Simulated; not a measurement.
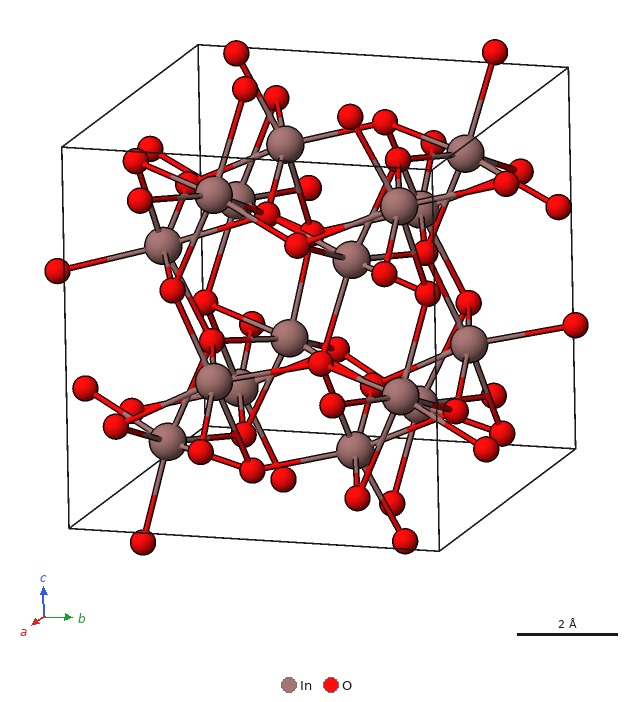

The input geometry (ball-and-stick view of the cell of the calculation, seen slightly off an axis; bonded neighbours outside the cell are drawn too).

**Geometry relaxation, with input and output: In2O3 (part 1 of 3)**

System: In2O3 (P1, 40 atoms in the cell).
Method: DFT PBE, scalar-relativistic, plane waves, PAW, no spin polarisation.

The structure derives from a Materials Project entry. It belongs to a series of runs on one base structure; here: the perfect supercell shaken and relaxed.

**Input**
```yaml
crystal:
  lattice:
    - [-5.5752353369, -3.2188636226, 4.9190313828]
    - [5.5752353369, -3.2188636226, 4.9190313828]
    - [0.0, 6.4377272451, 4.9190313828]
  atoms:
    - { symbol: In, position: [0.6363365532, 0.6419687344, 0.6451029211] }
    - { symbol: In, position: [0.1406735099, 0.1487726314, 0.6386907134] }
    - { symbol: In, position: [0.1484095596, 0.6350720896, 0.1341257785] }
    - { symbol: In, position: [0.6481285978, 0.1404230789, 0.1414569177] }
    - { symbol: In, position: [0.8529939851, 0.8539484886, 0.8561993257] }
    - { symbol: In, position: [0.3612504833, 0.3659131761, 0.8570718133] }
    - { symbol: In, position: [0.3496317383, 0.8482417099, 0.3591517228] }
    - { symbol: In, position: [0.8569769792, 0.3458969125, 0.3665824667] }
    - { symbol: In, position: [0.3616872858, 0.3670418006, 0.3493521514] }
    - { symbol: In, position: [0.8580645637, 0.8497932176, 0.3595470486] }
    - { symbol: In, position: [0.8518709159, 0.352743216, 0.8562814686] }
    - { symbol: In, position: [0.3604889003, 0.8519699038, 0.8620613691] }
    - { symbol: In, position: [0.142165287, 0.1474894059, 0.1474300099] }
    - { symbol: In, position: [0.6420694887, 0.6440347882, 0.1472780948] }
    - { symbol: In, position: [0.6462887927, 0.1372610761, 0.6541993625] }
    - { symbol: In, position: [0.1487696873, 0.648554847, 0.6465395887] }
    - { symbol: O, position: [0.6115042307, 0.2511838402, 0.4020594691] }
    - { symbol: O, position: [0.0980646064, 0.754980933, 0.3939319644] }
    - { symbol: O, position: [0.1006071397, 0.2463742515, 0.9015484134] }
    - { symbol: O, position: [0.5983733557, 0.7579651853, 0.9039708799] }
    - { symbol: O, position: [0.2520490047, 0.3928779225, 0.5967814465] }
    - { symbol: O, position: [0.7491657229, 0.8883053453, 0.6010881297] }
    - { symbol: O, position: [0.7509181255, 0.4056488323, 0.1093726814] }
    - { symbol: O, position: [0.2553040543, 0.897845734, 0.1023851582] }
    - { symbol: O, position: [0.3977570246, 0.6038869772, 0.2490365034] }
    - { symbol: O, position: [0.9032897587, 0.0958377087, 0.2470305295] }
    - { symbol: O, position: [0.8991608804, 0.5940685794, 0.7500951231] }
    - { symbol: O, position: [0.3963460327, 0.1140927098, 0.7472110904] }
    - { symbol: O, position: [0.4028971317, 0.7542635608, 0.6073592185] }
    - { symbol: O, position: [0.888051313, 0.2504459103, 0.6091462902] }
    - { symbol: O, position: [0.8947190654, 0.7421054561, 0.0954264783] }
    - { symbol: O, position: [0.3982881704, 0.2519815429, 0.0993738264] }
    - { symbol: O, position: [0.5989340036, 0.4019943104, 0.7394580295] }
    - { symbol: O, position: [0.0930345802, 0.9002725349, 0.7459027878] }
    - { symbol: O, position: [0.0951392841, 0.3953936251, 0.2498933629] }
    - { symbol: O, position: [0.5930482467, 0.8994940043, 0.2519960392] }
    - { symbol: O, position: [0.7497846268, 0.5952179571, 0.4007398265] }
    - { symbol: O, position: [0.2509034927, 0.0997434852, 0.3976074768] }
    - { symbol: O, position: [0.2564230398, 0.5972599231, 0.9012076916] }
    - { symbol: O, position: [0.7417593999, 0.102879801, 0.9002988863] }
basis:
  ecutwfc: 420
  xc_grid: 2
kpoints:
  mp_grid: { grid: [2, 2, 2], shift: [0.5, 0.5, 0.5] }
hamiltonian:
  xc: pbe
scf:
  occupations: { method: gaussian, width: 0.02 }
output:
  forces: true
  stress: false
  eigenvalues: true
relax:
  adjacent_minimum: "off"
  f_tol: 0.03
  max_steps: 25
```

Hardware: 8 threads of Arm Neoverse V2, 24 GiB of memory available, shared host.

Run as:
```bash
dft run input.yaml --threads 8 --pin off --max-ram 16384MiB --backend cpu --events-out ev --progress --plain --runs-dir out
```

**Output**
```
Engine: dft, aarch64-unknown-linux-gnu
Pseudopotentials: kind: paw
Pseudopotential: In, paw, valence charge 13, recommended cutoff 420 eV (normal), In.paw
Pseudopotential: O, paw, valence charge 6, recommended cutoff 420 eV (normal), O.paw
Functional definition: PBE
  parameter kappa = 0.804
  parameter beta = 0.06672455060314922
  exchange = pbe_x(kappa = kappa, mu = beta*pi^2/3)
  correlation = pbe_c(beta = beta)
Crystal: 40 atoms, lattice volume = 529.659 Å³
Basis set: ecut = 420 eV, 10397 PW (Γ), exchange–correlation on 120×120×120 points (8 copies of the dense FFT grid, shifted against one another)
Bands: 216, of which v1, the nominal top of the filled ones, is band 176 counted from 1 (175 counted from 0)
Symmetry: 1 space group operations
Space group: P1 (ITA 1), of the structure as read, at distance tolerance 8.1e-5 Å
k-points: 4 of 8 (time reversal used)
Non-local potential: In, projectors of the file, l = 0: 2, l = 1: 2, l = 2: 2, l = 3: 2
Non-local potential: O, projectors of the file, l = 0: 2, l = 1: 2, l = 2: 1
PAW form: soft (Blöchl's): semilocal exchange-correlation on the pseudo side does not see the compensation charge
PAW one-centre angular grid: In, 590 points (default); XC on 64 Gauss nodes
PAW one-centre angular grid: O, 110 points (default); XC on 64 Gauss nodes
Initial density: superposition of atomic densities (neutral atoms: chi_scale 0, normalization atom), corrected by the library's trained network
Initial wavefunctions: pseudopotential atomic-orbital guess
Functional: x = pbe(κ = 0.804, μ = 0.2195149727645171), c = pbe(β = 0.06672455060314922)
SCF iter   1: F=—  HF=-103184.683371 eV  |F-HF|=—  |Δ(HF+E_count)|=         —  Δρ=1.16e-3  dr2=3.95e-3  ethr=1.77e-3  ⟨swp⟩=6.0  Hψ=3313  notcnv=0
preconditioner: auto → Resta (q_TF=auto, 2.549 Å⁻¹)  ε∞=4.6  [insulator: Δε(μ)=2.265 eV  Ē_g=16.004 eV  σ=0.020 eV  W_gap=1.00  n_scr=152 (ndim 8)  ℏωp=30.3 eV  f_vac=0.026  D(μ)=0.00/eV (n_scr^D=0)  ε∞_Penn≈4.6]
SCF iter   2: F=—  HF=-103184.686082 eV  |F-HF|=—  |Δ(HF+E_count)|=   2.71e-3  Δρ=5.74e-4  dr2=6.54e-4  ethr=1.12e-6  ⟨swp⟩=2.0  Hψ=1701  notcnv=0  defer=138
SCF iter   3: F=—  HF=-103184.687277 eV  |F-HF|=—  |Δ(HF+E_count)|=   1.20e-3  Δρ=2.65e-4  dr2=2.04e-4  ethr=1.86e-7  ⟨swp⟩=2.0  Hψ=1311  notcnv=0  defer=138
SCF iter   4: F=—  HF=-103184.687606 eV  |F-HF|=—  |Δ(HF+E_count)|=   3.29e-4  Δρ=9.23e-5  dr2=4.19e-5  ethr=5.81e-8  ⟨swp⟩=2.0  Hψ=1412  notcnv=0  defer=138
iter 5 did not close the SCF: its close was put off for the readings that it lacked (scf_convergence_deferred on its scf_iter line)
SCF iter   5: F=-103184.687604 eV  HF=-103184.687602 eV  |F-HF|=2.36e-6  |Δ(HF+E_count)|=   4.22e-6  Δρ=3.27e-5  dr2=5.48e-6  ethr=1.19e-8  ⟨swp⟩=2.0  Hψ=1384  notcnv=0  defer=138
SCF iter   6: F=-103184.687605 eV  HF=-103184.687605 eV  |F-HF|=3.07e-8  |Δ(HF+E_count)|=   3.51e-6  Δρ=1.19e-5  dr2=7.77e-7  ethr=1.56e-9  ⟨swp⟩=8.8  Hψ=3570  notcnv=0
SCF 1 converged in 6 iterations: F = -103184.687605 eV  dr2 = 7.77e-7
  greatest PAW one-centre occupation: 0.990 electrons in one spin orbital (limit 2), on the In atom at site 6 (counted from 0), in its partial waves of l = 2
relax step   1: F+E_penalty+E_count = -103184.68760506 eV  Δ(F+E_penalty+E_count) = +0.000e0 eV  max|allowed force component| = 1.613e0 eV/Å  Δτ_max = 0.0000 Å  (6 SCF iters, dr2 threshold 2.25e-5 eV, accepted)
Initial density: handed on by an earlier stage of this run
Initial wavefunctions: those handed on with the density
iter 1 solved again at ethr=2.45e-4 eV; its pass at ethr=3.10e-3 eV (dr2=8.64e-1 eV) is discarded
SCF iter   1: F=—  HF=-103185.889863 eV  |F-HF|=—  |Δ(HF+E_count)|=         —  Δρ=1.73e-2  dr2=8.69e-1  ethr=2.45e-4  ⟨swp⟩=1.0  Hψ=3335  notcnv=0  defer=144
preconditioner: auto → Resta (q_TF=auto, 2.549 Å⁻¹)  ε∞=4.6  [insulator: Δε(μ)=2.344 eV  Ē_g=16.001 eV  σ=0.020 eV  W_gap=1.00  n_scr=152 (ndim 8)  ℏωp=30.3 eV  f_vac=0.023  D(μ)=0.00/eV (n_scr^D=0)  ε∞_Penn≈4.6]
SCF iter   2: F=—  HF=-103185.607631 eV  |F-HF|=—  |Δ(HF+E_count)|=   2.82e-1  Δρ=7.28e-3  dr2=1.43e-1  ethr=2.45e-4  ⟨swp⟩=2.0  Hψ=1344  notcnv=0  defer=144
SCF iter   3: F=—  HF=-103185.574956 eV  |F-HF|=—  |Δ(HF+E_count)|=   3.27e-2  Δρ=2.46e-3  dr2=2.65e-2  ethr=4.05e-5  ⟨swp⟩=2.0  Hψ=1344  notcnv=0  defer=144
SCF iter   4: F=—  HF=-103185.573043 eV  |F-HF|=—  |Δ(HF+E_count)|=   1.91e-3  Δρ=1.01e-3  dr2=7.70e-3  ethr=7.51e-6  ⟨swp⟩=2.0  Hψ=1466  notcnv=0  defer=144
SCF iter   5: F=—  HF=-103185.572436 eV  |F-HF|=—  |Δ(HF+E_count)|=   6.07e-4  Δρ=4.48e-4  dr2=1.50e-3  ethr=2.19e-6  ⟨swp⟩=2.2  Hψ=979  notcnv=0  defer=144
SCF iter   6: F=—  HF=-103185.572315 eV  |F-HF|=—  |Δ(HF+E_count)|=   1.21e-4  Δρ=1.77e-4  dr2=1.98e-4  ethr=4.25e-7  ⟨swp⟩=2.0  Hψ=1363  notcnv=0  defer=144
SCF iter   7: F=-103185.572327 eV  HF=-103185.572321 eV  |F-HF|=5.50e-6  |Δ(HF+E_count)|=   6.08e-6  Δρ=5.55e-5  dr2=1.75e-5  ethr=2.84e-8  ⟨swp⟩=9.0  Hψ=4240  notcnv=0
SCF 2 converged in 7 iterations: F = -103185.572327 eV  dr2 = 1.75e-5
  greatest PAW one-centre occupation: 0.990 electrons in one spin orbital (limit 2), on the In atom at site 14 (counted from 0), in its partial waves of l = 2
relax step   2: F+E_penalty+E_count = -103185.57232658 eV  Δ(F+E_penalty+E_count) = -8.847e-1 eV  max|allowed force component| = 5.509e-1 eV/Å  Δτ_max = 0.1626 Å  (7 SCF iters, dr2 threshold 1.00e-4 eV, accepted)
SCF iter   1: F=—  HF=-103185.935726 eV  |F-HF|=—  |Δ(HF+E_count)|=         —  Δρ=8.81e-3  dr2=2.30e-1  ethr=6.15e-4  ⟨swp⟩=4.0  Hψ=1937  notcnv=0  defer=144
preconditioner: auto → Resta (q_TF=auto, 2.549 Å⁻¹)  ε∞=4.6  [insulator: Δε(μ)=2.388 eV  Ē_g=16.022 eV  σ=0.020 eV  W_gap=1.00  n_scr=152 (ndim 8)  ℏωp=30.3 eV  f_vac=0.024  D(μ)=0.00/eV (n_scr^D=0)  ε∞_Penn≈4.6]
SCF iter   2: F=—  HF=-103185.858321 eV  |F-HF|=—  |Δ(HF+E_count)|=   7.74e-2  Δρ=3.63e-3  dr2=3.45e-2  ethr=6.52e-5  ⟨swp⟩=2.0  Hψ=1620  notcnv=0  defer=144
SCF iter   3: F=—  HF=-103185.850706 eV  |F-HF|=—  |Δ(HF+E_count)|=   7.62e-3  Δρ=1.02e-3  dr2=4.64e-3  ethr=9.81e-6  ⟨swp⟩=2.0  Hψ=1344  notcnv=0  defer=144
SCF iter   4: F=—  HF=-103185.850988 eV  |F-HF|=—  |Δ(HF+E_count)|=   2.83e-4  Δρ=5.34e-4  dr2=1.54e-3  ethr=1.32e-6  ⟨swp⟩=2.0  Hψ=1416  notcnv=0  defer=144
SCF iter   5: F=—  HF=-103185.850888 eV  |F-HF|=—  |Δ(HF+E_count)|=   1.01e-4  Δρ=2.27e-4  dr2=3.03e-4  ethr=4.39e-7  ⟨swp⟩=2.0  Hψ=901  notcnv=0  defer=144
SCF iter   6: F=—  HF=-103185.850881 eV  |F-HF|=—  |Δ(HF+E_count)|=   7.06e-6  Δρ=1.13e-4  dr2=6.75e-5  ethr=8.62e-8  ⟨swp⟩=2.0  Hψ=1008  notcnv=0  defer=144
SCF iter   7: F=-103185.850874 eV  HF=-103185.850873 eV  |F-HF|=1.83e-6  |Δ(HF+E_count)|=   7.89e-6  Δρ=1.94e-5  dr2=2.32e-6  ethr=5.39e-9  ⟨swp⟩=11.5  Hψ=3935  notcnv=0
SCF 3 converged in 7 iterations: F = -103185.850874 eV  dr2 = 2.32e-6
  greatest PAW one-centre occupation: 0.989 electrons in one spin orbital (limit 2), on the In atom at site 14 (counted from 0), in its partial waves of l = 2
relax step   3: F+E_penalty+E_count = -103185.85087448 eV  Δ(F+E_penalty+E_count) = -2.785e-1 eV  max|allowed force component| = 1.069e-2 eV/Å  Δτ_max = 0.0748 Å  (7 SCF iters, dr2 threshold 1.90e-5 eV, accepted)
iter 1 solved again at ethr=6.59e-10 eV; its pass at ethr=3.10e-3 eV (dr2=2.32e-6 eV) is discarded
SCF iter   1: F=—  HF=-103185.851200 eV  |F-HF|=—  |Δ(HF+E_count)|=         —  Δρ=1.94e-5  dr2=2.32e-6  ethr=6.59e-10  ⟨swp⟩=1.0  Hψ=2024  notcnv=0
preconditioner: auto → Resta (q_TF=auto, 2.549 Å⁻¹)  ε∞=4.6  [insulator: Δε(μ)=2.386 eV  Ē_g=16.009 eV  σ=0.020 eV  W_gap=1.00  n_scr=152 (ndim 8)  ℏωp=30.3 eV  f_vac=0.024  D(μ)=0.00/eV (n_scr^D=0)  ε∞_Penn≈4.6]
SCF iter   2: F=—  HF=-103185.850874 eV  |F-HF|=—  |Δ(HF+E_count)|=   3.26e-4  Δρ=1.28e-5  dr2=1.13e-6  ethr=6.59e-10  ⟨swp⟩=2.8  Hψ=1317  notcnv=0
SCF iter   3: F=—  HF=-103185.850875 eV  |F-HF|=—  |Δ(HF+E_count)|=   1.15e-6  Δρ=1.17e-5  dr2=6.94e-7  ethr=3.21e-10  ⟨swp⟩=2.0  Hψ=1424  notcnv=0
SCF iter   4: F=-103185.850875 eV  HF=-103185.850875 eV  |F-HF|=6.87e-9  |Δ(HF+E_count)|=   3.96e-8  Δρ=1.76e-6  dr2=2.60e-8  ethr=2.84e-11  ⟨swp⟩=3.0  Hψ=3362  notcnv=0
SCF 4 converged in 4 iterations: F = -103185.850875 eV  dr2 = 2.60e-8
relax step   4: F+E_penalty+E_count = -103185.85087496 eV  Δ(F+E_penalty+E_count) = -4.759e-7 eV  max|allowed force component| = 1.061e-2 eV/Å  Δτ_max = 0.0000 Å  (4 SCF iters, accepted)
```

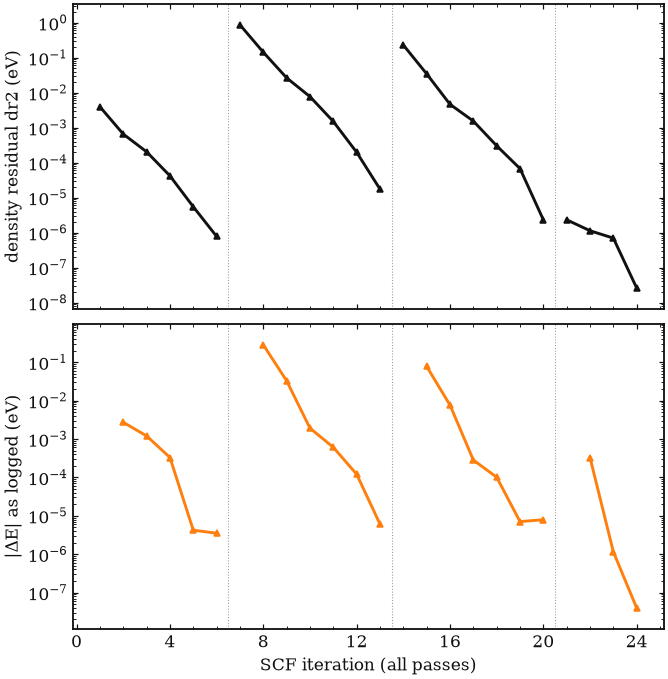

Convergence of the self-consistent field: density residual dr2 and size of the energy change against the SCF iteration. The dotted lines part the SCF passes of the relaxation: geometry steps, rejected trials and re-solves on a re-selected basis. The passes take 6, 7, 7 and 4 iterations.

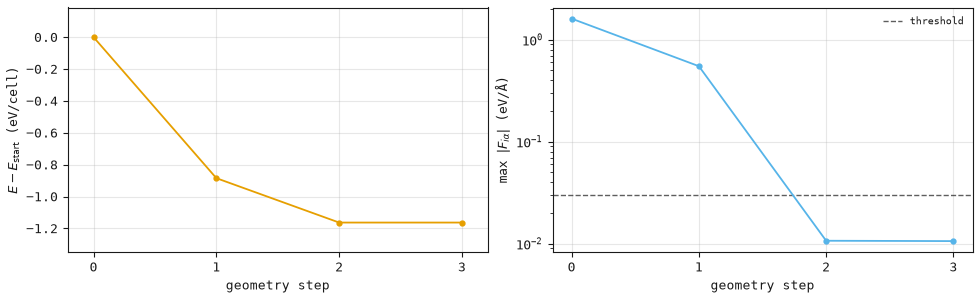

Progress of the relaxation, step by step (the first geometry is step 0 here and step 1 in the log).

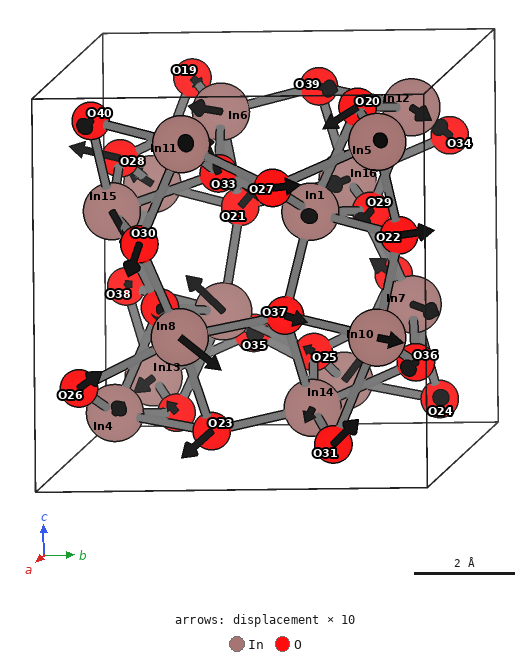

The starting structure with the displacements as black arrows, magnified 10 times (ball-and-stick view of the cell of the calculation, seen slightly off an axis). The energy falls by 1.163 eV per cell of the calculation in 3 geometry steps. The largest force component goes from 1.6 to 0.011 eV/Å. In9 moves most: 0.11 Å. By element the largest moves are In 0.11 Å, O 0.11 Å. The cell doesn't change. Among the contacts that change: In12–O28 2.300 → 2.156 Å, In12–O34 2.413 → 2.288 Å, In8–O17 2.169 → 2.287 Å, In15–O40 2.176 → 2.287 Å. Among the angles that change: O24–In7–O29 166.9° → 159.8°, In1–O33–In15 137.6° → 131.4°, O22–In15–O33 166.0° → 159.8°. The space group (tolerance 0.01 Å) goes from P1 (No. 1) to R-3c (No. 167). (Atoms are counted from 1 in the order of the input.)

```
SCF converged after 4 iterations
Free energy (F): -103185.850875 eV
Harris-Foulkes:  -103185.850875 eV  (|F-HF|=6.87e-9)
Internal energy: -103185.850875 eV  (E = F + TS)
E sigma→0 (E₀):  -103185.850875 eV
Fermi energy:    9.458996 eV
--- Per-component energies (eV) ---
  E_band       = -79.364222
  E_kinetic    = 8106.624358
  E_local      = -24109.502140  (includes V_loc(G=0)·N_el)
  E_nonlocal   = 7092.212156
  E_hartree    = 9247.857516
  E_xc         = -5184.457595
  E_vxc        = -3814.515365  (∫ρ·V_xc dr)
  E_paw        = -70364.759093  (= ΣΔE_a)
  E_vpaw       = -5849.956412  (= ΣTr[D̂ρ^β])
  E_aug_tail   = 0.058111  (compensation charges beyond the density's cutoff)
  E_ewald      = -27973.884188
  E_smearing   = -0.000000  (= −TS)
  E_closure    = -0.000000  (closes the sum)
  Σ components = -103185.850875   (vs F -103185.850875, Δ=0.00e0)
```

The PBE relaxation behind this (40 atoms in its input) needed 45 s on 8 threads of Arm Neoverse V2. The machine was shared, and the program was a development build.
